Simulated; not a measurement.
# Charge states of Na_i in Na₂WO₄

A Na interstitial, placed in a void with 6 neighbours (Na_i) in Na₂WO₄ (Fd3̄m), in a supercell of 56 atoms, by PBEsol. Formation energies are given with chemical potentials of the pure elements. For Na this is the Na-rich limit, where the defect costs the least; other conditions shift all charge states alike. The solid line is the lowest formation energy, dotted lines continue each charge state, and the slope is the charge.

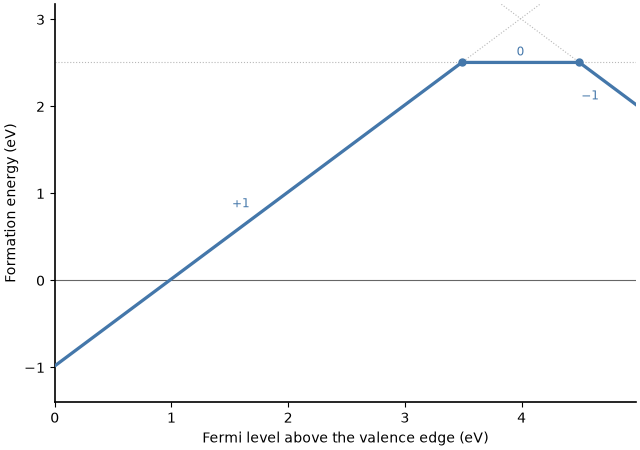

As the Fermi level rises through the gap, the lowest state goes +1 → 0 → −1. The transition levels are ε(+1/0) = 3.49 eV and ε(0/−1) = 4.50 eV, counted from the valence edge. The formation energy is negative below about 1.0 eV; the crystal would take up the defect until the Fermi level leaves that range.

Charge states from +1 to −1 were run. Only this site was run; in some charge states another one may be lower. Charged states carry corrections for the periodic images and the potential's zero, of up to 0.58 eV. PBEsol gives a gap of 4.98 eV, probably less than the measured one, and it can misplace deep levels by an eV or more.

Values given without a source come from calculations.

Measured cost of this study's runs, whether or not they are used above, all on 4 threads of Arm Neoverse V2, shared host:

| run | level | formula | atoms | charge | k-mesh | cutoff | runs | wall time |
| --- | --- | --- | --- | --- | --- | --- | --- | --- |
| relaxation of atoms | PBEsol | Na17W8O32 | 57 | -1 | 1×1×1 | 420 eV | 1 | 6.1 min |
| relaxation of atoms | PBEsol, spin-polarised | Na17W8O32 | 57 | 0 | 1×1×1 | 420 eV | 1 | 12 min |
| relaxation of atoms | PBEsol | Na17W8O32 | 57 | +1 | 1×1×1 | 420 eV | 1 | 50 s |
| relaxation of atoms | PBEsol, spin-polarised | Na17W8O32 | 57 | -1 | 1×1×1 | 420 eV | 1 | 4 min |
| relaxation of atoms | PBEsol | Na2WO4 | 56 | 0 | 1×1×1 | 420 eV | 1 | 11 s |
| SCF and bands | PBEsol | Na2WO4 | 14 | 0 | 5×5×5 | 420 eV | 2 | 5.5 to 5.6 s each |
| SCF, from a saved state | PBEsol | Na17W8O32 | 57 | -1 | 2×2×2 | 420 eV | 1 | 56 s |
| SCF, from a saved state | PBEsol, spin-polarised | Na17W8O32 | 57 | 0 | 2×2×2 | 420 eV | 3 | 2.7 to 3.3 min each |
| SCF and fields at the nuclei, from a saved state | PBEsol, spin-polarised | Na17W8O32 | 57 | 0 | 2×2×2 | 420 eV | 1 | 2.3 min |
| SCF, from a saved state | PBEsol | Na17W8O32 | 57 | +1 | 2×2×2 | 420 eV | 1 | 45 s |
| SCF and fields at the nuclei, from a saved state | PBEsol, spin-polarised | Na17W8O32 | 57 | -1 | 2×2×2 | 420 eV | 1 | 2.4 min |
| SCF | PBEsol | Na2WO4 | 56 | 0 | 2×2×2 | 420 eV | 1 | 8.5 s |
| place-levels (post-processing) | PBEsol | Na17W8O32 | 57 | 0 | – | – | 1 | 0.46 s |

Each time is that of one step. Some steps read the files of earlier runs, which need not all be listed here.
